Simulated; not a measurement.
# Valence photoemission of SnO: which shell makes which peak

SnO, orthorhombic, space group Pmn2₁ (No. 31), with a = 3.355 Å, b = 5.674 Å and c = 4.222 Å. Computed with r²SCAN (a plane-wave cutoff of 500 eV and 8 × 6 × 6 k-points); the density of states was taken on 12 × 8 × 10 k-points. Each shell's density of states is weighted with its atomic cross section and its angular factor (linearly polarised light, analyser at 10°) and broadened (Gaussian of 0.35 eV, Lorentzian of 0.1 eV growing by 0.05 eV per eV of depth).

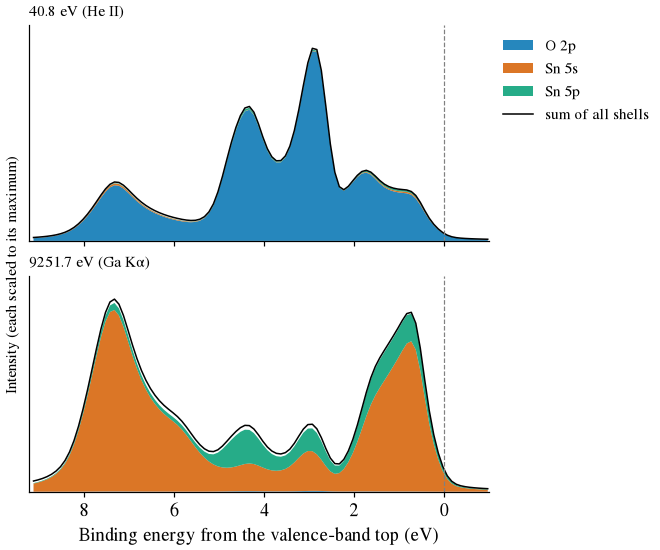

At 40.8 eV the plotted intensity is almost purely O 2p (96 %). At 9251.7 eV the plotted intensity is mostly Sn 5s (80 %) with Sn 5p (16 %). The share of Sn 5s grows the most on going to the higher photon energy. Between 40.8 and 9251.7 eV the cross section per electron falls by a factor of 3.0 × 10⁷ for O 2p and of 2700 for Sn 5s. Another strong line lies outside the plot: Sn 4d at 21.4 eV. Measured levels of such inner shells lie deeper. Spin–orbit coupling, left out here, splits the Sn 4d line. Deeper filled states (mostly O 2s, near 18.9 eV) aren't shown.

Kohn–Sham levels stand in for ionisation energies here, which is an approximation. The structure is taken as given: this run doesn't tell whether it is the form that the compound takes at room conditions.

Measured cost: 53 s on 2 threads of Arm Neoverse V2, shared host (SCF, fields at the nuclei and DOS, r2SCAN, SnO, 4 atoms, k-mesh 8×6×6, cutoff 500 eV, dense mesh 12×8×10).
